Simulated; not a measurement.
# Cl_As in BAs (F-43m), charge +2

How does the lattice of BAs (F-43m) respond to Cl_As at charge +2, and which states lie at the filling edge? The model is a cell of 64 host atoms with 1 As taken out and 1 Cl put in.

Method: plane-wave PAW DFT, PBE; relaxation and single points of a defect supercell at fixed charge in a uniform background.

**1. Starting point**

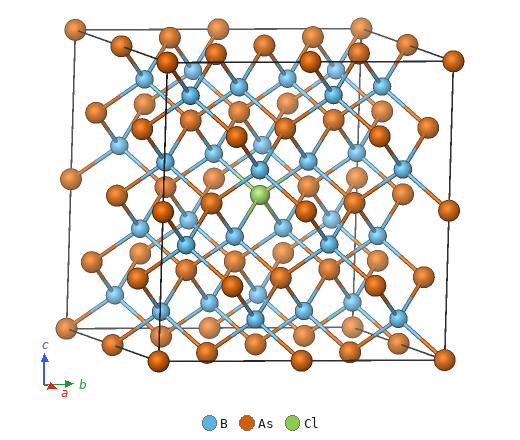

The starting structure, seen slightly off an axis (boron blue, arsenic orange, chlorine green). Bonds to atoms that aren't drawn are left out. Some periodic images of atoms are drawn too.

The cell holds 64 atoms: 32 B, 31 As and 1 Cl. Cell: a = 9.619 Å, b = 9.619 Å, c = 9.619 Å, α = 90.0°, β = 90.0°, γ = 90.0°. It derives from BAs (space group F-43m). Nearest the centre at fractional (0.375, 0.375, 0.375): Cl8 at 0.00 Å, B12 at 2.08 Å, B19 at 2.08 Å, B34 at 2.08 Å, B57 at 2.08 Å, As7 at 3.40 Å, As6 at 3.40 Å, As5 at 3.40 Å. The cell carries charge +2.

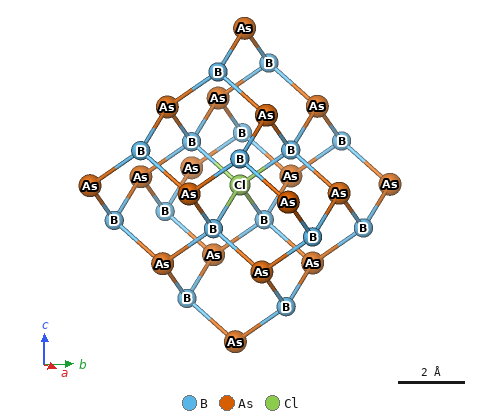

The atoms within 5 Å of the centre.

As a file:

```xyz
64
Lattice="9.6186 0.0000 0.0000 0.0000 0.0000 -9.6186 0.0000 9.6186 0.0000" Properties=species:S:1:pos:R:3 pbc="T T T"
B     0.0000    0.0000    0.0000
B     0.0000    2.4047   -2.4047
B     2.4047    2.4047    0.0000
B     2.4047    0.0000   -2.4047
As    1.2023    3.6070   -1.2023
As    1.2023    1.2023   -3.6070
As    3.6070    1.2023   -1.2023
Cl    3.6070    3.6070   -3.6070
B     0.0000    4.8093    0.0000
B     0.0000    7.2140   -2.4047
B     2.4047    7.2140    0.0000
B     2.4047    4.8093   -2.4047
As    1.2023    8.4163   -1.2023
As    1.2023    6.0116   -3.6070
As    3.6070    6.0116   -1.2023
As    3.6070    8.4163   -3.6070
B     0.0000    0.0000   -4.8093
B     0.0000    2.4047   -7.2140
B     2.4047    2.4047   -4.8093
B     2.4047    0.0000   -7.2140
As    1.2023    3.6070   -6.0116
As    1.2023    1.2023   -8.4163
As    3.6070    1.2023   -6.0116
As    3.6070    3.6070   -8.4163
B     0.0000    4.8093   -4.8093
B     0.0000    7.2140   -7.2140
B     2.4047    7.2140   -4.8093
B     2.4047    4.8093   -7.2140
As    1.2023    8.4163   -6.0116
As    1.2023    6.0116   -8.4163
As    3.6070    6.0116   -6.0116
As    3.6070    8.4163   -8.4163
B     4.8093    0.0000    0.0000
B     4.8093    2.4047   -2.4047
B     7.2140    2.4047    0.0000
B     7.2140    0.0000   -2.4047
As    6.0116    3.6070   -1.2023
As    6.0116    1.2023   -3.6070
As    8.4163    1.2023   -1.2023
As    8.4163    3.6070   -3.6070
B     4.8093    4.8093    0.0000
B     4.8093    7.2140   -2.4047
B     7.2140    7.2140    0.0000
B     7.2140    4.8093   -2.4047
As    6.0116    8.4163   -1.2023
As    6.0116    6.0116   -3.6070
As    8.4163    6.0116   -1.2023
As    8.4163    8.4163   -3.6070
B     4.8093    0.0000   -4.8093
B     4.8093    2.4047   -7.2140
B     7.2140    2.4047   -4.8093
B     7.2140    0.0000   -7.2140
As    6.0116    3.6070   -6.0116
As    6.0116    1.2023   -8.4163
As    8.4163    1.2023   -6.0116
As    8.4163    3.6070   -8.4163
B     4.8093    4.8093   -4.8093
B     4.8093    7.2140   -7.2140
B     7.2140    7.2140   -4.8093
B     7.2140    4.8093   -7.2140
As    6.0116    8.4163   -6.0116
As    6.0116    6.0116   -8.4163
As    8.4163    6.0116   -6.0116
As    8.4163    8.4163   -8.4163
```

The host's dielectric constants go in as inputs: 9.86 for the electrons alone, 9.94 with the ions, computed on the host (DFPT, PBE).

The cell's shortest repeat is 9.6 Å.

**2. Relaxing the atoms, PBE**

Random displacements of about 0.03 Å break the site symmetry at the start, so that the relaxation can reach a distorted minimum if there is one. Forces are taken at the zone centre alone. The cell holds 2 electrons fewer than the neutral one, with a uniform background that keeps it neutral on the whole.

Input file qp2.relax_smeared/input.yaml:

```yaml
crystal:
  lattice:
    - [4.80930556, 0.0, 0.0]
    - [0.0, 0.0, -4.80930556]
    - [0.0, 4.80930556, 0.0]
  atoms:
    - { symbol: B, position: [0.0, 0.0, 0.0] }
    - { symbol: B, position: [0.0, 0.5, 0.5] }
    - { symbol: B, position: [0.5, 0.0, 0.5] }
    - { symbol: B, position: [0.5, 0.5, 0.0] }
    - { symbol: As, position: [0.25, 0.25, 0.75] }
    - { symbol: As, position: [0.25, 0.75, 0.25] }
    - { symbol: As, position: [0.75, 0.25, 0.25] }
    - { symbol: As, position: [0.75, 0.75, 0.75] }
  supercell: [2, 2, 2]
  defects: [{ substitution: { at: 7, symbol: Cl } }]
total_charge: 2
basis:
  ecutwfc: 420
  xc_grid: 2
hamiltonian:
  xc: pbe
  pseudopotentials: { kind: paw, paw: { folder: soft_1 } }
kpoints:
  mp_grid: { grid: [1, 1, 1] }
scf:
  occupations: { method: fermi_dirac, width: 0.01 }
  max_iter: 80
output:
  forces: true
  charged_corrections: { epsilon: 9.86, static_epsilon: 9.94 }
relax:
  f_tol: 0.008
  max_steps: 80
  random_displacement: { amplitude: 0.03, seed: 5 }
checkpoint:
  write: "../qp2.relax_smeared.run"
  compress: false
  write_wavefunctions: true
  write_every: 100000
```

Run with:

```sh
dft run input.yaml --threads 4 --pin off --max-ram 7536MiB --backend cpu --events-out ev --progress --plain --runs-dir out
```

Numbers of over 12 decimals in the logs are rounded to 6 here.

Output:

```text
[... repeated set-up lines and file paths are left out, and long positions are rounded to six places ...]
Engine: dft, aarch64-unknown-linux-gnu
Pseudopotentials: kind: paw
Pseudopotential: B, paw, valence charge 3, recommended cutoff 420 eV (normal), soft_1/B.paw
Pseudopotential: As, paw, valence charge 15, recommended cutoff 420 eV (normal), soft_1/As.paw
Pseudopotential: Cl, paw, valence charge 7, recommended cutoff 420 eV (normal), soft_1/Cl.paw
Functional definition: PBE
  parameter kappa = 0.804
  parameter beta = 0.066725
  exchange = pbe_x(kappa = kappa, mu = beta*pi^2/3)
  correlation = pbe_c(beta = beta)
Crystal: 64 atoms, lattice volume = 889.892 Å³
Basis set: ecut = 420 eV, 17365 PW (Γ), exchange–correlation on 144×144×144 points (8 copies of the dense FFT grid, shifted against one another)
Bands: 347, of which v1, the nominal top of the filled ones, is band 283 counted from 1 (282 counted from 0)
Symmetry: 1 space group operations
k-points: 1
Non-local potential: B, projectors of the file, l = 0: 2, l = 1: 2, l = 2: 1
Non-local potential: As, projectors of the file, l = 0: 2, l = 1: 2, l = 2: 3, l = 3: 1
Non-local potential: Cl, projectors of the file, l = 0: 2, l = 1: 2, l = 2: 1
PAW form: soft (Blöchl's): semilocal exchange-correlation on the pseudo side does not see the compensation charge
PAW one-centre angular grid: B, 110 points (default); XC on 64 Gauss nodes
PAW one-centre angular grid: As, 590 points (default); XC on 64 Gauss nodes
PAW one-centre angular grid: Cl, 110 points (default); XC on 64 Gauss nodes
Initial density: superposition of atomic densities (chi_scale 0.1, normalization cell, long waves kept (reshape's long-wave potential 0.42 eV rms))
Initial wavefunctions: pseudopotential atomic-orbital guess
Functional: x = pbe(κ = 0.804, μ = 0.219515), c = pbe(β = 0.066725)
SCF iter   1: F=—  HF=-156651.357545 eV  |F-HF|=—  |Δ(HF+E_count)|=         —  Δρ=8.15e-2  dr2=1.14e2  ethr=3.10e-3  ⟨swp⟩=5.0  Hψ=1218  notcnv=0  defer=21
preconditioner: auto → Resta (q_TF=auto, 2.530 Å⁻¹)  ε∞=4.6  [insulator: Δε(μ)=1.702 eV  Ē_g=10.456 eV  σ=0.010 eV  W_gap=1.00  n_scr=250 (ndim 8)  ℏωp=19.9 eV  f_vac=0.000  D(μ)=0.00/eV (n_scr^D=0)  ε∞_Penn≈4.6]
SCF iter   2: F=—  HF=-156625.741292 eV  |F-HF|=—  |Δ(HF+E_count)|=    2.56e1  Δρ=3.67e-2  dr2=1.74e1  ethr=3.10e-3  ⟨swp⟩=4.0  Hψ=546  notcnv=0  defer=58
SCF iter   3: F=—  HF=-156621.265573 eV  |F-HF|=—  |Δ(HF+E_count)|=    4.48e0  Δρ=1.22e-2  dr2=1.65e0  ethr=3.08e-3  ⟨swp⟩=4.0  Hψ=507  notcnv=0  defer=60
SCF iter   4: F=—  HF=-156621.062329 eV  |F-HF|=—  |Δ(HF+E_count)|=   2.03e-1  Δρ=2.74e-3  dr2=9.84e-2  ethr=2.92e-4  ⟨swp⟩=4.0  Hψ=581  notcnv=0  defer=60
SCF iter   5: F=—  HF=-156621.028897 eV  |F-HF|=—  |Δ(HF+E_count)|=   3.34e-2  Δρ=1.40e-3  dr2=1.40e-2  ethr=1.74e-5  ⟨swp⟩=4.0  Hψ=581  notcnv=0  defer=60
SCF iter   6: F=—  HF=-156621.048628 eV  |F-HF|=—  |Δ(HF+E_count)|=   1.97e-2  Δρ=4.40e-4  dr2=1.63e-3  ethr=2.47e-6  ⟨swp⟩=3.0  Hψ=578  notcnv=0  defer=60
SCF iter   7: F=—  HF=-156621.050325 eV  |F-HF|=—  |Δ(HF+E_count)|=   1.70e-3  Δρ=9.60e-5  dr2=5.73e-5  ethr=2.89e-7  ⟨swp⟩=2.0  Hψ=574  notcnv=0  defer=60
SCF iter   8: F=—  HF=-156621.050147 eV  |F-HF|=—  |Δ(HF+E_count)|=   1.78e-4  Δρ=2.62e-5  dr2=7.64e-6  ethr=1.01e-8  ⟨swp⟩=2.0  Hψ=606  notcnv=0  defer=60
SCF iter   9: F=-156621.050156 eV  HF=-156621.050157 eV  |F-HF|=2.04e-7  |Δ(HF+E_count)|=   9.76e-6  Δρ=6.50e-6  dr2=6.01e-7  ethr=2.83e-10  ⟨swp⟩=5.0  Hψ=1283  notcnv=0
SCF 1 converged in 9 iterations: F = -156621.050156 eV  dr2 = 6.01e-7
  greatest PAW one-centre occupation: 0.999 electrons in one spin orbital (limit 2), on the As atom at site 13 (counted from 0), in its partial waves of l = 2
relax step   1: F+E_penalty+E_count = -156621.05015633 eV  Δ(F+E_penalty+E_count) = +0.000e0 eV  max|allowed force component| = 1.428e0 eV/Å  Δτ_max = 0.0000 Å  (9 SCF iters, dr2 threshold 1.60e-6 eV, accepted)
[... the SCF cycles and remarks between the steps are left out from here to the last step ...]
relax step   2: F+E_penalty+E_count = -156621.89683959 eV  Δ(F+E_penalty+E_count) = -8.467e-1 eV  max|allowed force component| = 7.677e-1 eV/Å  Δτ_max = 0.1164 Å  (5 SCF iters, dr2 threshold 1.00e-4 eV, accepted)
relax step   3: F+E_penalty+E_count = -156622.42346382 eV  Δ(F+E_penalty+E_count) = -5.266e-1 eV  max|allowed force component| = 2.106e-1 eV/Å  Δτ_max = 0.2000 Å  (6 SCF iters, dr2 threshold 3.68e-5 eV, accepted)
relax step   4: F+E_penalty+E_count = -156622.45755029 eV  Δ(F+E_penalty+E_count) = -3.409e-2 eV  max|allowed force component| = 2.767e-1 eV/Å  Δτ_max = 0.1109 Å  (6 SCF iters, dr2 threshold 3.34e-6 eV, accepted)
relax step   5: F+E_penalty+E_count = -156622.50586018 eV  Δ(F+E_penalty+E_count) = -4.831e-2 eV  max|allowed force component| = 3.621e-1 eV/Å  Δτ_max = 0.0620 Å  (5 SCF iters, dr2 threshold 5.76e-6 eV, accepted)
relax step   6: F+E_penalty+E_count = -156622.60876562 eV  Δ(F+E_penalty+E_count) = -1.029e-1 eV  max|allowed force component| = 1.242e-1 eV/Å  Δτ_max = 0.1659 Å  (6 SCF iters, dr2 threshold 1.00e-4 eV, accepted)
relax step   7: F+E_penalty+E_count = -156622.62036874 eV  Δ(F+E_penalty+E_count) = -1.160e-2 eV  max|allowed force component| = 6.329e-2 eV/Å  Δτ_max = 0.0565 Å  (6 SCF iters, dr2 threshold 1.82e-6 eV, accepted)
relax step   8: F+E_penalty+E_count = -156622.62331505 eV  Δ(F+E_penalty+E_count) = -2.946e-3 eV  max|allowed force component| = 2.854e-2 eV/Å  Δτ_max = 0.0142 Å  (6 SCF iters, dr2 threshold 4.71e-7 eV, accepted)
relax step   9: F+E_penalty+E_count = -156622.62355938 eV  Δ(F+E_penalty+E_count) = -2.443e-4 eV  max|allowed force component| = 4.676e-3 eV/Å  Δτ_max = 0.0040 Å  (5 SCF iters, dr2 threshold 1.66e-7 eV, accepted)
iter 1 solved again at ethr=8.92e-12 eV; its pass at ethr=3.10e-3 eV (dr2=5.05e-8 eV) is discarded
SCF iter   1: F=—  HF=-156622.624364 eV  |F-HF|=—  |Δ(HF+E_count)|=         —  Δρ=1.86e-6  dr2=5.02e-8  ethr=8.92e-12  ⟨swp⟩=1.0  Hψ=966  notcnv=0  defer=55
SCF iter   2: F=—  HF=-156622.623559 eV  |F-HF|=—  |Δ(HF+E_count)|=   8.05e-4  Δρ=1.17e-6  dr2=1.59e-8  ethr=8.87e-12  ⟨swp⟩=4.0  Hψ=948  notcnv=0
SCF iter   3: F=-156622.623559 eV  HF=-156622.623559 eV  |F-HF|=9.90e-10  |Δ(HF+E_count)|=   8.18e-9  Δρ=5.68e-7  dr2=5.04e-9  ethr=2.81e-12  ⟨swp⟩=2.0  Hψ=926  notcnv=0
SCF 10 converged in 3 iterations: F = -156622.623559 eV  dr2 = 5.04e-9
relax step  10: F+E_penalty+E_count = -156622.62355940 eV  Δ(F+E_penalty+E_count) = -1.839e-8 eV  max|allowed force component| = 4.659e-3 eV/Å  Δτ_max = 0.0000 Å  (3 SCF iters, accepted)
NSCF: frozen V_eff on 1 k-points
the band table was solved once a step of the walk had ended and its energy, with any forces and stress, was formed, with the checks that follow a solve (1271 applications of the Hamiltonian). They found nothing against the state; [...]
SCF converged after 3 iterations
Free energy (F): -156622.623559 eV
Harris-Foulkes:  -156622.623559 eV  (|F-HF|=9.90e-10)
Internal energy: -156622.623559 eV  (E = F + TS)
E sigma→0 (E₀):  -156622.623559 eV
Fermi energy:    10.383789 eV
--- Per-component energies (eV) ---
  E_band       = -6917.487914
  E_kinetic    = 4719.221248
  E_local      = -62284.228482  (includes V_loc(G=0)·N_el)
  E_nonlocal   = -11876.011355
  E_hartree    = 34871.258289
  E_xc         = -3314.865648
  E_vxc        = -3608.692649  (∫ρ·V_xc dr)
  E_paw        = -65603.136838  (= ΣΔE_a)
  E_vpaw       = -3610.292974  (= ΣTr[D̂ρ^β])
  E_aug_tail   = -0.000040  (compensation charges beyond the density's cutoff)
  E_ewald      = -53134.860733
  E_smearing   = -0.000000  (= −TS)
  E_closure    = -0.000000  (closes the sum)
  E_deformation_potential = 32.985875  (in the stress; not in F)
  Σ components = -156622.623559   (vs F -156622.623559, Δ=0.00e0)
--- Forces (eV/Å), atoms counted from 1 ---
  atom   1  B     -0.00020608     0.00270306    -0.00103367
  atom   2  B     -0.00074024    -0.00015535     0.00083247
  [... 2 atoms left out ...]
  atom   5  As     0.00185769     0.00141017    -0.00229207
  atom   6  As    -0.00145071    -0.00120121    -0.00119513
  atom   7  As     0.00206394    -0.00230951     0.00068590
  atom   8  Cl     0.00145260     0.00409019     0.00093096
  [... 3 atoms left out ...]
  atom  12  B      0.00002550    -0.00213597    -0.00274852
  [... 6 atoms left out ...]
  atom  19  B      0.00327064     0.00248884    -0.00070666
  [... 1 atom left out ...]
  atom  21  As    -0.00096250    -0.00183250    -0.00062692
  [... 1 atom left out ...]
  atom  23  As    -0.00036414    -0.00115994     0.00031704
  [... 10 atoms left out ...]
  atom  34  B     -0.00000678     0.00465922    -0.00287181
  [... 22 atoms left out ...]
  atom  57  B     -0.00413508    -0.00211277     0.00220397
  [... 7 atoms left out ...]
  max |Σ_I F_I| component: 1.54e-5 eV/Å
--- Charged-cell corrections in eV (Makov–Payne, q = +2.000 e, ε = 9.940) ---
  F (periodic)     = -156622.623559  (uncorrected; the corrections below are reported, never added to it)
  E_corr1          = +0.854649  (monopole, q²α_M/2εL)
  F Makov-Payne    = -156621.768910  (F + E_corr1; no measured alignment; for a localised charge, not one spread in a band: unchecked)
  no potential alignment in this run, which stands beside a crystal: run the host's input off dft write-host-input, and read the two finished runs by dft place-levels (neither reads a slab, a wire or a sheet, whose cell leaves a vacuum)
--- Band table (eV) ---
  k-point 0: bands = ["-25.5782", "-25.5765", "-25.5754", "-25.5737", [... 339 left out ...] "16.2166", "16.2852", "16.2996", "16.3764"]
--- Relaxed structure (10 steps of the walk, 10 accepted, 0 SCFs on fresh bases) ---
  F+E_penalty+E_count = -156622.62355940 eV   max|allowed force component| = 4.659e-3 eV/Å
  atoms:
    - { symbol: B, position: [0.000639, 0.000833, -0.000796] }
    - { symbol: B, position: [-0.000290, 0.251365, 0.250382] }
    [... 2 atoms left out ...]
    - { symbol: As, position: [0.127192, 0.127391, 0.372841] }
    - { symbol: As, position: [0.123917, 0.373519, 0.122912] }
    - { symbol: As, position: [0.373316, 0.124115, 0.122917] }
    - { symbol: Cl, position: [0.375077, 0.375376, 0.410351] }
    [... 3 atoms left out ...]
    - { symbol: B, position: [0.245613, 0.245812, 0.513326] }
    [... 6 atoms left out ...]
    - { symbol: B, position: [0.225032, 0.525354, 0.223759] }
    [... 1 atom left out ...]
    - { symbol: As, position: [0.122814, 0.627601, 0.374780] }
    [... 1 atom left out ...]
    - { symbol: As, position: [0.376870, 0.626507, 0.122910] }
    [... 10 atoms left out ...]
    - { symbol: B, position: [0.525177, 0.225217, 0.223718] }
    [... 22 atoms left out ...]
    - { symbol: B, position: [0.504647, 0.504852, 0.513350] }
    [... 7 atoms left out ...]
```

It took 70 s on 4 threads of Arm Neoverse V1, shared host; peak memory 1.3 GiB.

Step by step:

| step | energy less that of the first step (eV) | largest force component (eV/Å) |
| --- | --- | --- |
| 1 | 0.0000 | 1.4279 |
| 2 | -0.8467 | 0.7677 |
| 3 | -1.3733 | 0.2106 |
| 4 | -1.4074 | 0.2767 |
| 5 | -1.4557 | 0.3621 |
| 6 | -1.5586 | 0.1242 |
| 7 | -1.5702 | 0.0633 |
| 8 | -1.5732 | 0.0285 |
| 9 | -1.5734 | 0.0047 |
| 10 | -1.5734 | 0.0047 |

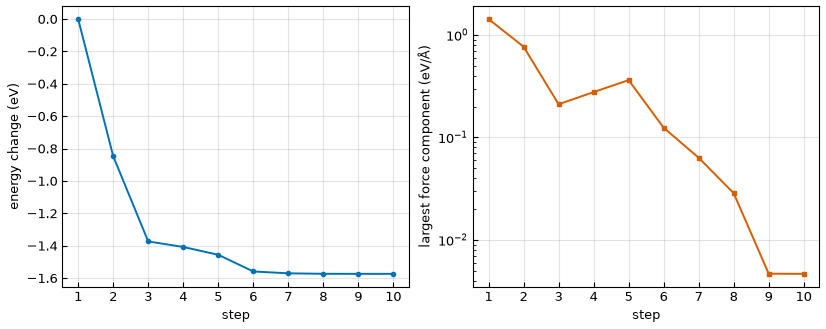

Energy and largest force along the relaxation.

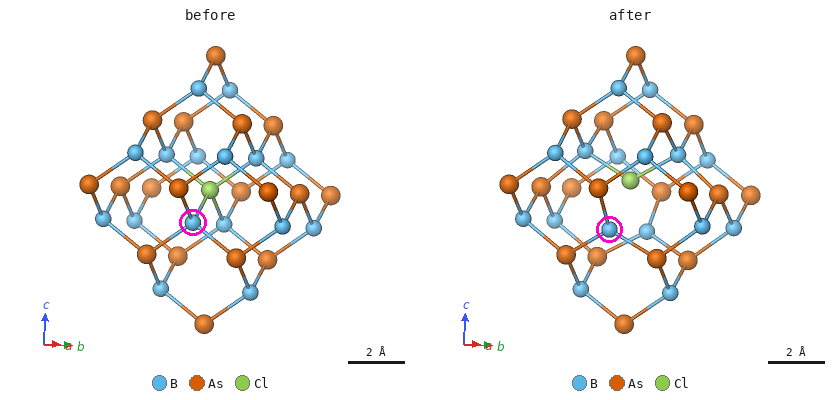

Before and after: the atoms that start within 5 Å of the centre. B34, which moves most, is ringed if it is among them.

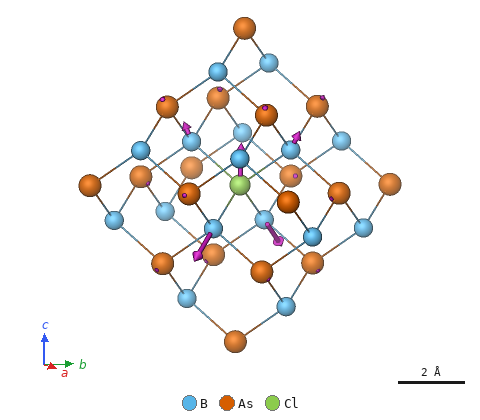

Displacements in the relaxation from the typed sites near the centre, exaggerated, the mean shift taken out; the longest in the cell stands for 0.42 Å.

The atoms that moved most (Å, from the sites as typed, ahead of the random displacement, the mean shift of all atoms taken out):

| atom | dx | dy | dz | length |
| --- | --- | --- | --- | --- |
| B34 | 0.241 | -0.253 | 0.241 | 0.425 |
| B19 | -0.241 | -0.253 | -0.241 | 0.424 |
| Cl8 | 0.000 | 0.340 | -0.001 | 0.340 |
| B57 | 0.044 | 0.128 | -0.044 | 0.142 |
| B12 | -0.043 | 0.128 | 0.043 | 0.142 |
| As31 | -0.016 | 0.037 | -0.029 | 0.050 |
| As46 | 0.029 | 0.036 | 0.016 | 0.049 |
| As14 | -0.029 | 0.036 | -0.016 | 0.049 |

The largest force component ends at 0.0047 eV/Å, within the tolerance of 0.008 eV/Å. The energy fell by 1.57 eV, counted from the randomly displaced start.

Neighbours of Cl8 at the end:

| atom | distance (Å) |
| --- | --- |
| B12 | 2.021 |
| B57 | 2.021 |
| B19 | 2.718 |
| B34 | 2.719 |
| As14 | 3.215 |
| As31 | 3.215 |
| As46 | 3.216 |
| As15 | 3.216 |

(Continued in part 2 of 2.)

[Logs are printed without paths, hosts, clocks, repeated set-up lines and the standing remarks that a program may print on its own settings, such as how far it seeks lower states.]

[Hosts, paths, dates, database ids (printed as entryN), source tags and the programs' standing remarks are cut or masked in the printed files.]

[A defect's name tells the site on which it was built; relaxed atoms can leave that site.]

[For some hosts the program warned that the k-mesh of the response run may be too coarse for force constants and the static dielectric constant; such warnings are not shown here.]
